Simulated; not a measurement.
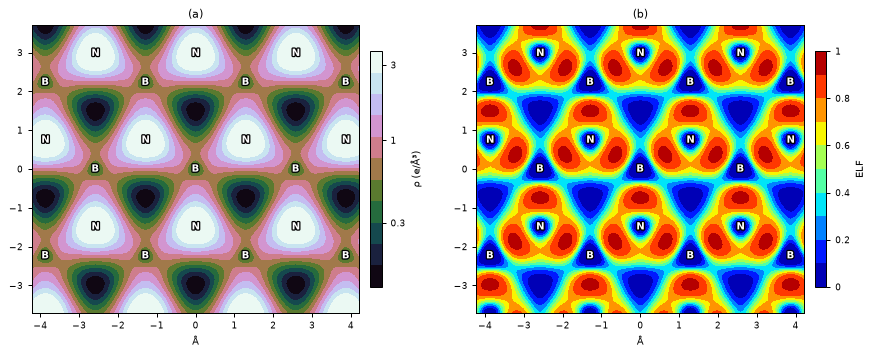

Figure. BN. (a) valence electron density; (b) electron localisation function on the (001) plane of the conventional cell.

Space group R3m; a structure from a database of computed crystals, not necessarily the ambient phase; computed pressure about −19 GPa in this cell; PAW files of the earlier set (soft_1).

The calculation used an electronic-structure code, DFT PBE+D3(BJ), scalar-relativistic, plane waves, PAW.

In a PAW calculation such maps are meaningful between the atoms, not at the nuclei.

```
B N
1.0
    -1.29040    2.23504    0.00000
     2.58080    0.00000    0.00000
     0.00000    0.00000   -9.59010
B N
3 3
Direct
  0.33333 0.66667 0.66697
  0.66667 0.33333 0.33364
  0.00000 0.00000 0.00031
  0.00000 0.00000 0.66726
  0.33333 0.66667 0.33393
  0.66667 0.33333 0.00060
```

**Interpret the plot.**

Atoms in the plane: B and N.
B–N (1.49 Å): the density is about 1.6 e/Å³ at the midpoint; the ELF peaks at about 0.95 between the atoms: a shared but strongly polarised pair.
Between the atoms the lowest density in this plane is 0.12 e/Å³.

Time and hardware: the PBE+D3(BJ) single point behind this (2 atoms in its input) took 4.6 s of wall time on one thread of Intel Xeon Platinum 8375C (Ice Lake), with a peak memory of 0.4 GiB. The host was shared with other jobs. The program was a development build.
